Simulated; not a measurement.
# H₂O₂ (triplet): one geometry, many settings at distance O1–H3 along a hydrogen transfer = 1.520 Å

What do other methods and options give for H₂O₂ (triplet) at this geometry, and how long do they take?

Method: the settings change from run to run; program: unnamed code, Gaussian basis.

4 further runs of the same task are left out: 3 that didn't finish, 1 set aside as unsound or not needed.

**1. The system**

The geometry derives from fragments relaxed apart (PBE0/def2-TZVP) and kept rigid, so it is no stationary point. A hydrogen atom is moved between rigid fragments.

4 atoms, charge 0, spin multiplicity 3.

Atoms are counted from 1 here; the program's logs count them from 0.

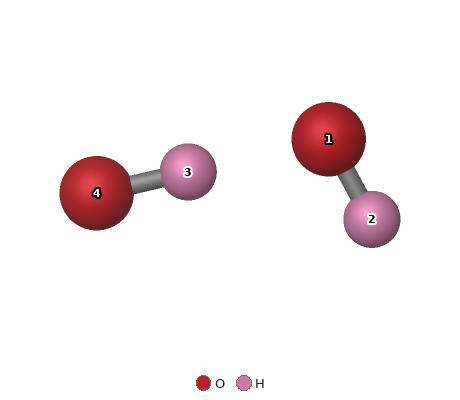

The structure; oxygen red, hydrogen pink; atoms are numbered from 1 in the order of the file.

**2. MRCISD+Q(4,3)/STO-3G**

The input, in.yaml:

```yaml
crystal:
  periodic: [false, false, false]
  atoms:
    - {symbol: O, position_ang: [-1.218276, -0.027457, 0.000000]}
    - {symbol: H, position_ang: [-1.467586, 0.899119, 0.000000]}
    - {symbol: H, position_ang: [0.301724, -0.027457, 0.000000]}
    - {symbol: O, position_ang: [1.291724, -0.027457, 0.000000]}
basis:
  gaussian: {orbitals: STO-3G, point_charges: [{charge: 1.00, position_ang: [5.056, 0.204, -0.213]}]}
magnetization: {spin_polarized: false, initial_magnetization: 2}
correlation: {method: fic_mrcisd_q, electrons: valence, active_space: {window: {electrons: 4, orbitals: 3}}}
accuracy: high
```

Started as:

```console
$ dft run in.yaml --threads 1 --pin off --events-out ev --progress --plain --max-ram 2393MiB
```

Log (excerpt; [...] marks lines left out):

```text
Functional definition: HF
  name "HF"
  cite "Fock, Z. Phys. 61, 126 (1930) doi:10.1007/BF01340294"
  parent pbe
[...]
179 factors; integrals over basis functions are off by at most 4.1e-8 eV
[...]
mean field -4047.30205410 eV, -148.7356071285 hartree, gradient 1.2e-8 eV, S^2 2.000000; 11 other end points of the search recorded, 0 dependent functions left out
reference -4047.30205410 eV, -148.7356071285 hartree; 10, 8 occupied and 2, 4 virtual orbitals, 179 factors
state -4047.30205410 eV, -148.7356071285 hartree
contracted CI cycle   1: correlation 0.00000000 eV, 0.0000000000 hartree, residual 8.25e0 eV
contracted CI cycle   2: correlation -1.28631561 eV, -0.0472712266 hartree, residual 1.40e0 eV
contracted CI cycle   3: correlation -1.32279019 eV, -0.0486116427 hartree, residual 3.04e-1 eV
contracted CI cycle   4: correlation -1.32484536 eV, -0.0486871690 hartree, residual 7.75e-2 eV
contracted CI cycle   5: correlation -1.32495619 eV, -0.0486912420 hartree, residual 1.76e-2 eV
contracted CI cycle   6: correlation -1.32496129 eV, -0.0486914291 hartree, residual 4.68e-3 eV
contracted CI cycle   7: correlation -1.32496183 eV, -0.0486914492 hartree, residual 2.03e-3 eV
contracted CI cycle   8: correlation -1.32496196 eV, -0.0486914541 hartree, residual 1.48e-3 eV
contracted CI cycle   9: correlation -1.32496209 eV, -0.0486914587 hartree, residual 1.50e-3 eV
contracted CI cycle  10: correlation -1.32496221 eV, -0.0486914630 hartree, residual 1.28e-3 eV
contracted CI cycle  11: correlation -1.32496225 eV, -0.0486914645 hartree, residual 6.53e-4 eV
contracted CI cycle  12: correlation -1.32496226 eV, -0.0486914649 hartree, residual 2.33e-4 eV
contracted CI cycle  13: correlation -1.32496226 eV, -0.0486914650 hartree, residual 9.72e-5 eV
contracted CI cycle  14: correlation -1.32496226 eV, -0.0486914650 hartree, residual 5.92e-5 eV
contracted CI cycle  15: correlation -1.32496226 eV, -0.0486914650 hartree, residual 4.11e-5 eV
contracted CI cycle  16: correlation -1.32496226 eV, -0.0486914650 hartree, residual 4.02e-5 eV
contracted CI cycle  17: correlation -1.32496226 eV, -0.0486914650 hartree, residual 2.88e-5 eV
state -4047.30205410 eV, -148.7356071285 hartree; corrected -4048.66483947 eV, -148.7856885668 hartree
WARN: 1 active orbitals are nearly empty or full. The corrections depend on them more than the energy does, and are more stable in an active space without them
Total energy: -4048.66483947 eV, -148.7856885668 hartree
```

It took 0.3 s on 1 thread of Arm Neoverse V2, shared host.

From the report: 9 determinants; active occupations 2.00, 1.00, 1.00. The report marks this result as in doubt.

**3. NEVPT2(2,7)/cc-pVDZ**

The input, in.yaml:

```yaml
crystal:
  periodic: [false, false, false]
  atoms:
    - {symbol: O, position_ang: [-1.218276, -0.027457, 0.000000]}
    - {symbol: H, position_ang: [-1.467586, 0.899119, 0.000000]}
    - {symbol: H, position_ang: [0.301724, -0.027457, 0.000000]}
    - {symbol: O, position_ang: [1.291724, -0.027457, 0.000000]}
basis:
  gaussian: {orbitals: cc-pVDZ, fitting: {mean_field: def2-universal-jkfit}, point_charges: [{charge: -0.50, position_ang: [4.208, -0.746, 0.998]}]}
magnetization: {spin_polarized: false, initial_magnetization: 2}
correlation: {method: sc_nevpt2, electrons: outside_noble_gas, active_space: {window: {electrons: 2, orbitals: 7}, states: [{multiplicity: 3, weights: [1, 0.5]}], root: 0}}
```

Same command.

Log (excerpt; [...] marks lines left out):

```text
Functional definition: HF
  name "HF"
  cite "Fock, Z. Phys. 61, 126 (1930) doi:10.1007/BF01340294"
  parent pbe
[...]
190 factors; integrals over basis functions are off by at most 2.1e-1 eV
[...]
mean field -4102.44035784 eV, -150.7619024167 hartree, gradient 2.5e-6 eV, S^2 2.000000; 19 other end points of the search recorded, 0 dependent functions left out
reference -4102.44035784 eV, -150.7619024167 hartree; 10, 8 occupied and 28, 30 virtual orbitals, 190 factors
state -4102.19815293 eV, -150.7530015502 hartree
state -4090.73352329 eV, -150.3316841823 hartree
state -4102.19815293 eV, -150.7530015502 hartree; corrected -4110.90627089 eV, -151.0730189829 hartree
state -4090.73352329 eV, -150.3316841823 hartree; corrected -4099.58193093 eV, -150.6568571652 hartree
WARN: 2 active orbitals are nearly empty or full. The corrections depend on them more than the energy does, and are more stable in an active space without them
Total energy: -4110.90627089 eV, -151.0730189829 hartree
```

Wall time 2.2 s (1 thread of Arm Neoverse V2, shared host).

From the report: 49 determinants; active occupations (of the averaged states) 1.00, 0.67, 0.33, 0.00, 0.00, 0.00, 0.00. The report marks this result as in doubt.

**4. BCCD(T) on UHF/cc-pVDZ**

The input, in.yaml:

```yaml
crystal:
  periodic: [false, false, false]
  atoms:
    - {symbol: O, position_ang: [-1.218276, -0.027457, 0.000000]}
    - {symbol: H, position_ang: [-1.467586, 0.899119, 0.000000]}
    - {symbol: H, position_ang: [0.301724, -0.027457, 0.000000]}
    - {symbol: O, position_ang: [1.291724, -0.027457, 0.000000]}
basis:
  gaussian: {orbitals: cc-pVDZ}
magnetization: {spin_polarized: true, initial_magnetization: 2}
hamiltonian: {pseudopotentials: {relativity: scalar}}
correlation: {method: bccd_t, electrons: all}
output: {forces: true}
```

The command is unchanged.

Log (excerpt; [...] marks lines left out):

```text
Functional definition: HF
  name "HF"
  cite "Fock, Z. Phys. 61, 126 (1930) doi:10.1007/BF01340294"
  parent pbe
[...]
343 factors; integrals over basis functions are off by at most 1.5e-3 eV
[...]
mean field -4105.62188312 eV, -150.8788213141 hartree, gradient 3.9e-9 eV, S^2 2.008497; 20 other end points of the search recorded, 0 dependent functions left out
determinant -4105.62188312 eV, -150.8788213141 hartree, with singles and doubles -4114.72933108 eV, -151.2135138536 hartree
determinant -4105.61353267 eV, -150.8785144409 hartree, with singles and doubles -4114.71130171 eV, -151.2128512863 hartree
determinant -4105.52451243 eV, -150.8752430075 hartree, with singles and doubles -4114.71078274 eV, -151.2128322145 hartree
determinant -4105.49927311 eV, -150.8743154795 hartree, with singles and doubles -4114.68061398 eV, -151.2117235332 hartree
[...]
determinant -4105.49927311 eV, -150.8743154795 hartree, with singles and doubles -4114.68174344 eV, -151.2117650399 hartree
reference -4105.62188312 eV, -150.8788213141 hartree; 10, 8 occupied and 28, 30 virtual orbitals, 343 factors
second order -8.34635556 eV of doubles, -0.00000000 eV of singles
cycle   1  -9.10196110 eV  change    7.5e-3 eV  update   2.8e-3
[...]
cycle   4  -9.10163772 eV  change    1.3e-9 eV  update   3.1e-9
perturbative correction -0.12201989 eV, -0.0044841481 hartree
[...]
Total energy: -4114.84554073 eV, -151.2177844792 hartree
Relativity: scalar
Atom 0 at    -1.218276    -0.027457     0.000000 Å, force    -1.127037    -1.002751    -0.000000 eV/Å
Atom 1 at    -1.467586     0.899119     0.000000 Å, force    -0.395766     1.096249    -0.000000 eV/Å
Atom 2 at     0.301724    -0.027457     0.000000 Å, force     1.048258    -0.142706     0.000000 eV/Å
Atom 3 at     1.291724    -0.027457     0.000000 Å, force     0.474545     0.049207    -0.000000 eV/Å
Dipole moment:    -0.643640     0.348933     0.000000 e Å
```

Wall time 19 s (1 thread of Arm Neoverse V2, shared host).

From the report: ⟨S²⟩ of the determinant 2.008 (pure triplet: 2.00); correlation -9.2237 eV; largest double amplitude 0.04.

**5. The runs in one table**

 † marks a result that the program doubts.

| level | correlated | functions | energy (eV) | time |
| --- | --- | --- | --- | --- |
| MRCISD+Q(4,3)/STO-3G (beside a point charge) † | valence | 12 | -4048.6648 | 0.3 s |
| NEVPT2(2,7)/cc-pVDZ (lowest root of an average, beside a point charge) † | outside noble gas | 38 | -4110.9063 | 2.2 s |
| BCCD(T) on UHF/cc-pVDZ (relativity set) | all | 38 | -4114.8455 | 19 s |

**6. Results**

```
quantity                                                  value
    runs                                                      3
quickest  MRCISD+Q(4,3)/STO-3G (beside a point charge) †, 0.3 s
 slowest          BCCD(T) on UHF/cc-pVDZ (relativity set), 19 s
```

Total energies in different bases, with other cores or another treatment of relativity can't be set against each other. BCCD(T) on UHF/cc-pVDZ (relativity set) took 63 times as long as MRCISD+Q(4,3)/STO-3G (beside a point charge) †; the jobs differ in more than the method.
